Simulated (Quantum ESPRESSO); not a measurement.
**Projected density-of-states run, with input and output: K₂Be₃Pd**

- system: K₂Be₃Pd (6 atoms in the cell)
- method: Kohn-Sham DFT of a periodic cell, optB88-vdW, unnamed-code NC SR PBE, no spin polarisation (Quantum ESPRESSO 7.5)

The structure was made by swapping elements on the sites of another compound; it need not be a known phase.

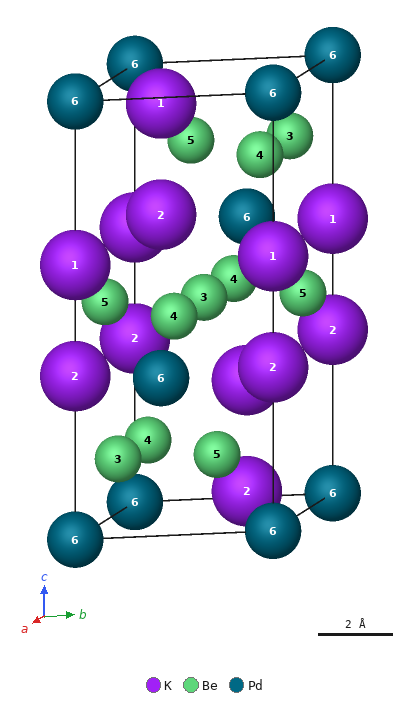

The structure as given in the input (spheres-only view of the cell 3 times as large as that of the calculation, set on its symmetry axes, seen slightly off an axis; atoms are numbered from 1 in the order of the input). An atom can appear more than once, as a periodic image.

The input
```
&CONTROL
  calculation = 'scf'
  prefix = 'pwscf'
  outdir = './tmp'
  pseudo_dir = './pseudo'
  tprnfor = .true.
  tstress = .true.
  disk_io = 'low'
/
&SYSTEM
  ibrav = 0
  nat = 6
  ntyp = 3
  ecutwfc = 132
  nbnd = 33
  input_dft = 'vdw-df-obk8'
  occupations = 'smearing'
  smearing = 'mp'
  degauss = 0.01469973
/
&ELECTRONS
  conv_thr = 1d-06
  electron_maxstep = 120
  mixing_beta = 0.5
/
ATOMIC_SPECIES
K     39.0983 K.upf
Be     9.0122 Be.upf
Pd   106.4200 Pd.upf
CELL_PARAMETERS angstrom
   2.7609381300    1.5940283700    4.0503761300
  -2.7609381300    1.5940283700    4.0503761300
   0.0000000000   -3.1880567400    4.0503761300
ATOMIC_POSITIONS angstrom
K      0.0000000000    0.0000000000    7.6160476774
K      0.0000000000    0.0000000000    4.5350807126
Be    -1.3804690650    0.7970141850    2.0251880650
Be     1.3804690650    0.7970141850    2.0251880650
Be     0.0000000000   -1.5940283700    2.0251880650
Pd     0.0000000000    0.0000000000    0.0000000000
K_POINTS automatic
3 3 3 1 1 1
```

File nscf.in
```
&CONTROL
  calculation = 'nscf'
  prefix = 'pwscf'
  outdir = './tmp'
  pseudo_dir = './pseudo'
  disk_io = 'low'
/
&SYSTEM
  ibrav = 0
  nat = 6
  ntyp = 3
  ecutwfc = 132
  nbnd = 33
  input_dft = 'vdw-df-obk8'
  occupations = 'tetrahedra_opt'
/
&ELECTRONS
  conv_thr = 1d-08
  electron_maxstep = 120
  mixing_beta = 0.5
/
ATOMIC_SPECIES
K     39.0983 K.upf
Be     9.0122 Be.upf
Pd   106.4200 Pd.upf
CELL_PARAMETERS angstrom
   2.7609381300    1.5940283700    4.0503761300
  -2.7609381300    1.5940283700    4.0503761300
   0.0000000000   -3.1880567400    4.0503761300
ATOMIC_POSITIONS angstrom
K      0.0000000000    0.0000000000    7.6160476774
K      0.0000000000    0.0000000000    4.5350807126
Be    -1.3804690650    0.7970141850    2.0251880650
Be     1.3804690650    0.7970141850    2.0251880650
Be     0.0000000000   -1.5940283700    2.0251880650
Pd     0.0000000000    0.0000000000    0.0000000000
K_POINTS automatic
5 5 5 0 0 0
```

File projwfc.in
```
&PROJWFC
  prefix = 'pwscf'
  outdir = './tmp'
  filpdos = 'p'
  Emin = -7
  Emax = 18
  DeltaE = 0.05
/
```

Launch command:
```bash
OMP_NUM_THREADS=1 pw.x -in pw.in > pw.out
OMP_NUM_THREADS=1 pw.x -in nscf.in > nscf.out
OMP_NUM_THREADS=1 projwfc.x -in projwfc.in > projwfc.out
```

What the program printed
```
This program is part of the open-source Quantum ESPRESSO suite
     for quantum simulation of materials; please cite
         "P. Giannozzi et al., J. Phys.:Condens. Matter 21 395502 (2009);
         "P. Giannozzi et al., J. Phys.:Condens. Matter 29 465901 (2017);
         "P. Giannozzi et al., J. Chem. Phys. 152 154105 (2020);
          URL
     in publications or presentations arising from this work. More details at

     IMPORTANT: XC functional enforced from input :
     Exchange-correlation= VDW-DF-OBK8
                           (   1   4  23   0   1   0   0)
     Any further DFT definition will be discarded
     Please, verify this is what you really want

     Message from routine setup:
     using ibrav=0 with symmetry is DISCOURAGED, use correct ibrav instead

     G-vector sticks info
     --------------------
     sticks:   dense  smooth     PW     G-vecs:    dense   smooth      PW
     Sum        3611    3611    981               147877   147877   21083

     Using Slab Decomposition

     bravais-lattice index     =            0
     lattice parameter (alat)  =       9.7407  a.u.
     unit-cell volume          =     721.7652 (a.u.)^3
     number of atoms/cell      =            6
     number of atomic types    =            3
     number of electrons       =        48.00
     number of Kohn-Sham states=           33
     kinetic-energy cutoff     =     132.0000  Ry
     charge density cutoff     =     528.0000  Ry
     scf convergence threshold =      1.0E-06
     mixing beta               =       0.5000
     number of iterations used =            8  plain     mixing
     Exchange-correlation= VDW-DF-OBK8
                           (   1   4  23   0   1   0   0)

     celldm(1)=   9.740663  celldm(2)=   0.000000  celldm(3)=   0.000000
     celldm(4)=   0.000000  celldm(5)=   0.000000  celldm(6)=   0.000000

     crystal axes: (cart. coord. in units of alat)
               a(1) = (   0.535633   0.309248   0.785789 )
               a(2) = (  -0.535633   0.309248   0.785789 )
               a(3) = (   0.000000  -0.618495   0.785789 )

     reciprocal axes: (cart. coord. in units 2 pi/alat)
               b(1) = (  0.933476  0.538942  0.424202 )
               b(2) = ( -0.933476  0.538942  0.424202 )
               b(3) = (  0.000000 -1.077885  0.424202 )

     PseudoPot. # 1 for K  read from file:
     K.upf
     Pseudo is Norm-conserving + core correction, Zval =  9.0
    unnamed make-channels, of a published file: Generated using ONCVPSP code by D. R.
     Using radial grid of 2222 points,  6 beta functions with:
                l(1) =   0
                l(2) =   0
                l(3) =   1
                l(4) =   1
                l(5) =   2
                l(6) =   2

     PseudoPot. # 2 for Be read from file:
     Be.upf
     Pseudo is Norm-conserving, Zval =  4.0
    unnamed make-channels, of a published file: Generated using ONCVPSP code by D. R.
     Using radial grid of 1358 points,  4 beta functions with:
                l(1) =   0
                l(2) =   0
                l(3) =   1
                l(4) =   1

     PseudoPot. # 3 for Pd read from file:
     Pd.upf
     Pseudo is Norm-conserving + core correction, Zval = 18.0
    unnamed make-channels, of a published file: Generated using ONCVPSP code by D. R.
     Using radial grid of 1252 points,  7 beta functions with:
                l(1) =   0
                l(2) =   0
                l(3) =   1
                l(4) =   1
                l(5) =   2
                l(6) =   2
                l(7) =   3

     atomic species   valence    mass     pseudopotential
     K                 9.00    39.09830     K ( 1.00)
     Be                4.00     9.01220     Be( 1.00)
     Pd               18.00   106.42000     Pd( 1.00)

     12 Sym. Ops., with inversion, found

   Cartesian axes

     site n.     atom                  positions (alat units)
         1        K      tau(   1) = (   0.0000000   0.0000000   1.4775425  )
         2        K      tau(   2) = (   0.0000000   0.0000000   0.8798231  )
         3        Be     tau(   3) = (  -0.2678163   0.1546238   0.3928943  )
         4        Be     tau(   4) = (   0.2678163   0.1546238   0.3928943  )
         5        Be     tau(   5) = (   0.0000000  -0.3092476   0.3928943  )
         6        Pd     tau(   6) = (   0.0000000   0.0000000   0.0000000  )

     number of k points=     6  Methfessel-Paxton smearing, width (Ry)=  0.0147
                       cart. coord. in units 2pi/alat
        k(    1) = (  -0.0000000   0.0000000   0.2121012), wk =   0.1481481
        k(    2) = (  -0.0000000   0.7185899  -0.0707004), wk =   0.4444444
        k(    3) = (  -0.0000000   0.3592949   0.0707004), wk =   0.4444444
        k(    4) = (   0.6223171   0.3592949  -0.3535019), wk =   0.4444444
        k(    5) = (   0.6223171   0.0000000  -0.2121012), wk =   0.4444444
        k(    6) = (  -0.0000000   0.0000000  -0.6363035), wk =   0.0740741

     Dense  grid:   147877 G-vectors     FFT dimensions: (  72,  72,  72)

     Initial potential from superposition of free atoms

     starting charge      47.9608, renormalised to      48.0000

     %%%%%%%%%%%%%%%%%%%%%%%%%%%%%%%%%%%%%%%%%%%%%%%%%%%%%%%%%%%%%%%%%%%%%%%%
     %                                                                      %
     % You are using vdW-DF, which was implemented by the Thonhauser group. %
     % Please cite the following two papers that made this development      %
     % possible and the two reviews that describe the various versions:     %
     %                                                                      %
     %   T. Thonhauser et al., PRL 115, 136402 (2015).                      %
     %   T. Thonhauser et al., PRB 76, 125112 (2007).                       %
     %   K. Berland et al., Rep. Prog. Phys. 78, 066501 (2015).             %
     %   D.C. Langreth et al., J. Phys.: Condens. Matter 21, 084203 (2009). %
     %                                                                      %
     % If you are calculating stress with vdW-DF, please also cite:         %
     %                                                                      %
     %   R. Sabatini et al., J. Phys.: Condens. Matter 24, 424209 (2012).   %
     %                                                                      %
     %%%%%%%%%%%%%%%%%%%%%%%%%%%%%%%%%%%%%%%%%%%%%%%%%%%%%%%%%%%%%%%%%%%%%%%%

     %%%%%%%%%%%%%%%%%%%%%%%%%%%%%%%%%%%%%%%%%%%%%%%%%%%%%%%%%%%%%%%%%%%%%%%%
     %                                                                      %
     %  vdW-DF NEWS:                                                        %
     %                                                                      %
     %  * vdW-DF3 is now available. DOI: 10.1021/acs.jctc.0c00471           %
     %    use with input_dft = 'vdW-DF3-opt1' or 'vdW-DF3-opt2'             %
     %                                                                      %
     %  * Unscreened and range-separated hybrid vdW-DF-cx functionals       %
     %    DOI: 10.1063/1.4986522 and 10.1088/1361-648X/ac2ad2               %
     %    use with input_dft = 'vdW-DF-cx0'    and 'vdW-DF-ahcx'            %
     %  * Unscreened and range-separated hybrid vdW-DF2-b86r functionals    %
     %    DOI: 10.1063/1.4986522 and DOI: 10.1103/PhysRevX.12.041003        %
     %    use with input_dft = 'vdW-DF2-br0' and 'vdW-DF2-ahbr'             %
     %                                                                      %
     %%%%%%%%%%%%%%%%%%%%%%%%%%%%%%%%%%%%%%%%%%%%%%%%%%%%%%%%%%%%%%%%%%%%%%%%

     Starting wfcs are   25 randomized atomic wfcs +    8 random wfcs

     Self-consistent Calculation

     iteration #  1     ecut=   132.00 Ry     beta= 0.50
     Davidson diagonalization with overlap
     ethr =  1.00E-02,  avg # of iterations =  6.8

     total energy              =    -468.60362243 Ry
     estimated scf accuracy    <       3.68663445 Ry

     iteration #  2     ecut=   132.00 Ry     beta= 0.50
     Davidson diagonalization with overlap
     ethr =  7.68E-03,  avg # of iterations =  2.7

     WARNING: integrated charge=    48.00009971, expected=    48.00000000

     total energy              =    -470.53001638 Ry
     estimated scf accuracy    <       6.22087523 Ry

     iteration #  3     ecut=   132.00 Ry     beta= 0.50
     Davidson diagonalization with overlap
     ethr =  7.68E-03,  avg # of iterations =  2.0

     total energy              =    -470.67399448 Ry
     estimated scf accuracy    <       0.87511025 Ry

     iteration #  4     ecut=   132.00 Ry     beta= 0.50
     Davidson diagonalization with overlap
     ethr =  1.82E-03,  avg # of iterations =  2.0

     total energy              =    -470.81370627 Ry
     estimated scf accuracy    <       0.00738241 Ry

     iteration #  5     ecut=   132.00 Ry     beta= 0.50
     Davidson diagonalization with overlap
     ethr =  1.54E-05,  avg # of iterations = 11.0

     total energy              =    -470.81454269 Ry
     estimated scf accuracy    <       0.00294271 Ry

     iteration #  6     ecut=   132.00 Ry     beta= 0.50
     Davidson diagonalization with overlap
     ethr =  6.13E-06,  avg # of iterations =  4.7

     total energy              =    -470.81513946 Ry
     estimated scf accuracy    <       0.00122220 Ry

     iteration #  7     ecut=   132.00 Ry     beta= 0.50
     Davidson diagonalization with overlap
     ethr =  2.55E-06,  avg # of iterations =  2.0

     total energy              =    -470.81537540 Ry
     estimated scf accuracy    <       0.00006404 Ry

     iteration #  8     ecut=   132.00 Ry     beta= 0.50
     Davidson diagonalization with overlap
     ethr =  1.33E-07,  avg # of iterations =  2.0

     total energy              =    -470.81534308 Ry
     estimated scf accuracy    <       0.00011747 Ry

     iteration #  9     ecut=   132.00 Ry     beta= 0.50
     Davidson diagonalization with overlap
     ethr =  1.33E-07,  avg # of iterations =  2.0

     total energy              =    -470.81536244 Ry
     estimated scf accuracy    <       0.00000347 Ry

     iteration # 10     ecut=   132.00 Ry     beta= 0.50
     Davidson diagonalization with overlap
     ethr =  7.24E-09,  avg # of iterations =  2.0

     End of self-consistent calculation

          k =-0.0000 0.0000 0.2121 ( 18448 PWs)   bands (ev):

   -92.9679 -92.9672 -92.9672 -76.5642 -42.3677 -42.2526 -42.2526 -22.7142
   -22.5136  -6.6535  -6.4104  -6.4104  -6.0296  -5.9974  -5.9974   1.9630
     4.4648   4.4648   4.8631   5.2861   5.2861   6.3361   7.7577   7.7577
     7.8611   8.2118   8.2118  10.4200  10.4200  11.8203  14.6457  15.0149
    15.0150

          k =-0.0000 0.7186-0.0707 ( 18518 PWs)   bands (ev):

   -92.9677 -92.9673 -92.9672 -76.5642 -42.3677 -42.2526 -42.2526 -22.6753
   -22.5524  -6.7116  -6.4546  -6.4453  -6.0532  -5.9576  -5.9183   2.8390
     4.1826   4.3068   4.6836   5.1348   5.2063   5.4214   6.7412   7.7545
     8.2024   9.1247   9.7006  10.4852  11.1384  12.5151  13.1288  13.5753
    14.0795

          k =-0.0000 0.3593 0.0707 ( 18462 PWs)   bands (ev):

   -92.9677 -92.9673 -92.9672 -76.5642 -42.3677 -42.2526 -42.2526 -22.6975
   -22.5302  -6.6814  -6.4567  -6.3646  -6.1045  -5.9613  -5.9481   2.3443
     4.0928   4.4107   5.0373   5.2469   5.2670   5.7605   7.0257   7.4486
     8.0975   9.2736   9.3920  10.3912  11.1345  11.6787  13.1463  13.9945
    14.7155

          k = 0.6223 0.3593-0.3535 ( 18499 PWs)   bands (ev):

   -92.9677 -92.9673 -92.9672 -76.5642 -42.3676 -42.2526 -42.2526 -22.6380
   -22.5896  -6.7458  -6.5401  -6.3496  -6.1523  -5.9006  -5.8743   3.2732
     3.9159   4.5300   4.6537   4.9684   5.1967   5.3136   6.8723   7.0422
     8.0417   9.4752   9.8089  10.4864  11.8364  12.9887  13.2161  13.5818
    13.8226

          k = 0.6223 0.0000-0.2121 ( 18486 PWs)   bands (ev):

   -92.9675 -92.9675 -92.9672 -76.5642 -42.3677 -42.2526 -42.2526 -22.6617
   -22.5659  -6.7177  -6.5605  -6.2783  -6.1860  -5.9311  -5.8720   3.0779
     3.8701   4.4304   4.6560   5.1579   5.1624   5.3891   6.5301   7.5007
     8.9864   9.3673   9.8428   9.9336  11.4996  12.8906  13.1407  13.5389
    14.1268

          k =-0.0000 0.0000-0.6363 ( 18508 PWs)   bands (ev):

   -92.9679 -92.9672 -92.9672 -76.5642 -42.3676 -42.2525 -42.2525 -22.6332
   -22.5943  -6.7520  -6.4971  -6.4971  -5.9864  -5.9185  -5.9185   3.4347
     4.0880   4.5956   4.5956   4.7847   5.1718   5.1718   7.0758   7.0758
     7.8059   8.8088   8.8088  11.8025  11.8025  12.1450  14.1919  14.1921
    15.7303

     the Fermi energy is     7.8553 ev

!    total energy              =    -470.81536288 Ry
     estimated scf accuracy    <       0.00000057 Ry
     smearing contrib. (-TS)   =       0.00033926 Ry
     internal energy E=F+TS    =    -470.81570214 Ry

     The total energy is F=E-TS. E is the sum of the following terms:
     one-electron contribution =    -258.65353703 Ry
     hartree contribution      =     130.36057400 Ry
     xc contribution           =     -76.39532660 Ry
     ewald contribution        =    -266.12741252 Ry

     convergence has been achieved in  10 iterations

     Forces acting on atoms (cartesian axes, Ry/au):

     atom    1 type  1   force =    -0.00000000    0.00000000   -0.00759404
     atom    2 type  1   force =     0.00000000    0.00000000    0.00759404
     atom    3 type  2   force =     0.00000000    0.00000000    0.00000000
     atom    4 type  2   force =     0.00000000   -0.00000000    0.00000000
     atom    5 type  2   force =    -0.00000000    0.00000000   -0.00000000
     atom    6 type  3   force =     0.00000000   -0.00000000    0.00000000

     Total force =     0.010740     Total SCF correction =     0.000174

     Computing stress (Cartesian axis) and pressure

          total   stress  (Ry/bohr**3)                   (kbar)     P=       21.35
   0.00022134   0.00000000   0.00000000           32.56        0.00        0.00
  -0.00000000   0.00022134  -0.00000000           -0.00       32.56       -0.00
  -0.00000000   0.00000000  -0.00000719           -0.00        0.00       -1.06

=------------------------------------------------------------------------------=
   JOB DONE.
=------------------------------------------------------------------------------=
```

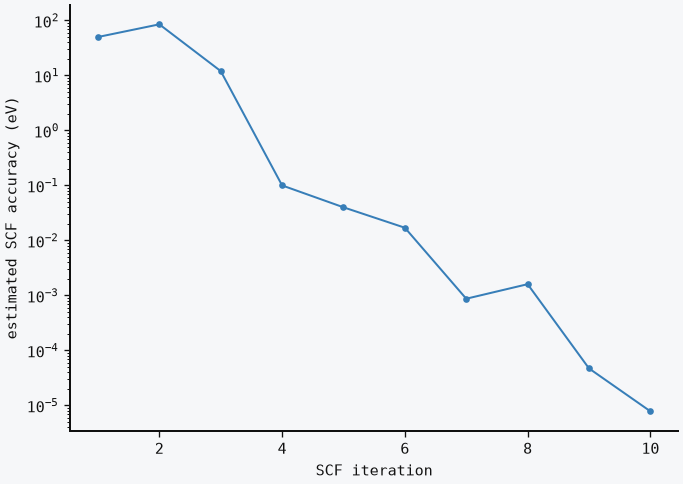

Convergence of the self-consistent field: estimated SCF accuracy against the iteration. The field takes 10 iterations in all.

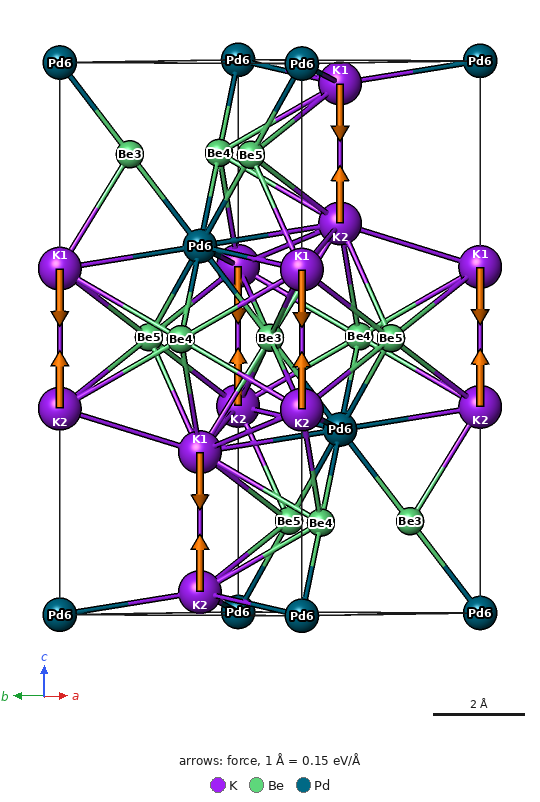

Forces on the atoms as orange arrows (ball-and-stick view of the cell 3 times as large as that of the calculation, set on its symmetry axes, seen at an oblique angle; atoms are numbered from 1 in the order of the input). The largest act on K1, K2 (0.20 eV/Å). The geometry is not a stationary point of this energy.

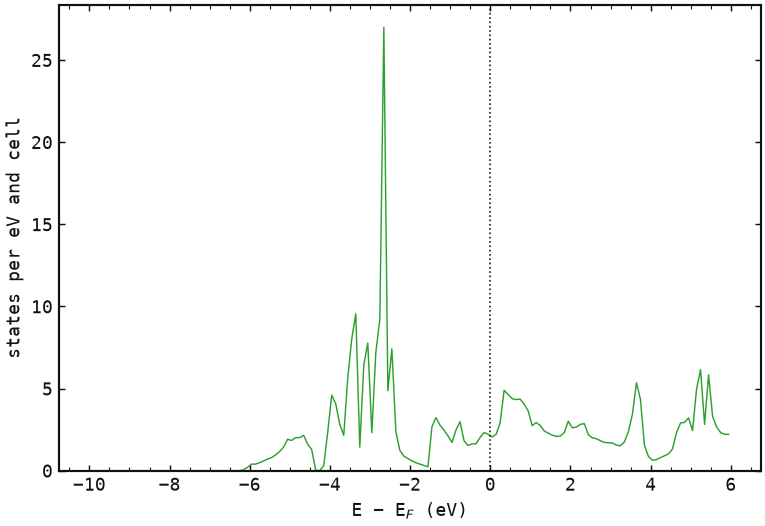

Density of states from the levels on the mesh of the run, whose fine structure reflects that mesh, with energies from the Fermi level of the run. At the top of the window the curve may fall because the computed bands end.

Results in brief

| quantity | value |
| --- | --- |
| outcome | converged |
| space group (tolerance 0.01 Å) | R-3m (166) |
| electrons treated | 48 |
| free energy | −6405.7693 eV |
| Fermi energy | 7.855 eV |
| gap on the k-point mesh | none (metallic) |
| pressure | 2.14 GPa |
| largest force (length of the vector) | 0.195 eV/Å |
| hardware | 1 thread of Intel Xeon (Granite Rapids), 16 GiB of memory available, shared host |
| wall time | 6.1 min |
| peak memory | 0.49 GiB |

Remarks

Settings chosen away from the usual ones: conv_thr set to 1e-06; kshift set to [1, 1, 1]. Further notes kept with the run: potentials made for another functional. Points of doubt noted for this run: coarse mesh; potentials made for another functional.
